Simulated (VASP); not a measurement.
# SrIr2: energy above the fitted minimum against volume, fitted and tested on a withheld row

The database entry behind the starting cell differs from later determinations by our own check (an axis about 1.2 % short against later determinations), so it need not match the best structure at ambient conditions.

System: SrIr2, 2 Sr and 4 Ir in the cell, space group Fd-3m. From the study “SrIr2 with rev-vdW-DF2: from relaxation to properties”.

Method: Birch-Murnaghan fit, rev-vdW-DF2; plane waves and PAW (VASP 6.6.1). Spin-orbit coupling is left out, and with elements this heavy it would split and shift bands near the Fermi level. The k-sampling is coarse for a metal, so the Fermi level, pressures and the shape of the cell carry errors. Modes at Γ alone can't show that the crystal is stable at other wave vectors. No search among competing phases was made, and a listed structure need not be the one stable at ambient conditions. All values are for a static lattice at zero temperature.

Computed values, one withheld:

```
volume (Å³/atom)  energy above the fitted minimum (eV/atom)
          17.928                                    0.03858
           18.31                                    0.01654
          18.691                                    0.00402
          19.073                                   -0.00001
          19.454                                    0.00354
          19.836                                    0.01380
          20.217                                          ?
```

**Question.** Fit the rows given and predict the energy above the fitted minimum at volume = 20.217 Å³/atom.

**Law.** Energy against volume follows the Birch–Murnaghan form, which is a polynomial in the Eulerian strain: third order, a cubic in t = (V/19.073)^(−2/3) − 1. In symbols, E = c0 + c1 t + c2 t² + c3 t³, with energy above the fitted minimum in eV/atom.

**Fit.** Least squares on 6 rows gives c0 = -1.4608e-6, c1 = 0.0074132, c2 = 21.2189 and c3 = 8.00871.

```
volume (Å³/atom)          t  computed        fit  computed − fit
          17.928   0.042137   0.03858   0.038585       -0.000005
           18.31   0.027591   0.01654   0.016525        0.000015
          18.691   0.013579   0.00402   0.004032       -0.000012
          19.073          0  -0.00001  -0.000001       -0.000009
          19.454  -0.013099   0.00354   0.003524        0.000016
          19.836  -0.025811   0.01380   0.013806       -0.000006
```

The slope vanishes at t = -1.75e-4, so the minimum lies at V = 19.073 × (1 + t)^(−3/2) = 19.08 Å³/atom. There B = V d²E/dV² = (4/9)(1 + t)² (d²E/dt²) / V = 158 GPa.

**Prediction.** At volume = 20.217 Å³/atom, t = -0.038089, so the law predicts 0.030058 eV/atom. The computed value is 0.03002 eV/atom, 0.000038 below the prediction. The row lies beyond the fitted rows, so this is an extrapolation. The miss is 3.4 times the rms residual of the fit, 0.000011.

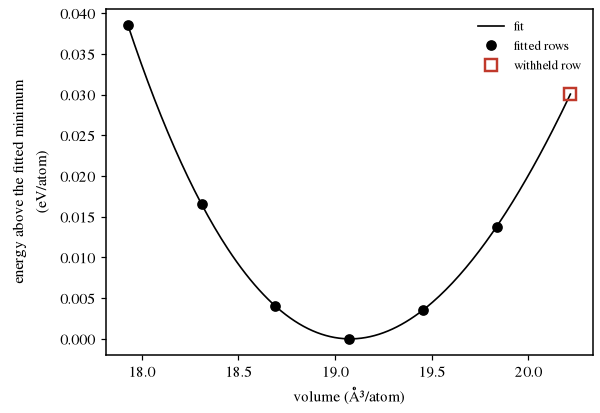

The rows, the fitted law and the withheld row.

Measured cost of this study's runs, whether or not they are used above (VASP, rev-vdW-DF2, SrIr2, 6 atoms, cutoff 400 eV), all on 4 MPI ranks of Intel Xeon 6975P-C (Granite Rapids), shared host:

| run | k-mesh | runs | wall time |
| --- | --- | --- | --- |
| cell relaxation | 5×5×5 | 1 | 3.3 min |
| SCF | 5×5×5 | 8 | 23 to 68 s each |
| SCF and bands | 5×5×5 | 1 | 1.7 min |
| SCF and DOS | 8×8×8 | 1 | 57 s |
| finite displacements | 7×7×7 | 1 | 6.2 min |

[Lines on the potential files, build, host, timing and source positions are cut from VASP's logs without a mark.]

[Logs are printed without paths, hosts, clocks, repeated set-up lines and the standing remarks that a program may print on its own settings, such as how far it seeks lower states.]

[Hosts, paths, dates, database ids (printed as entryN), source tags and the programs' standing remarks are cut or masked in the printed files.]

[A measured line is paired with the nearest computed mode of its activity, which favours agreement.]

[In band tables of VASP the shares of atoms and orbitals are scaled to a sum of 1 inside the atoms' spheres.]
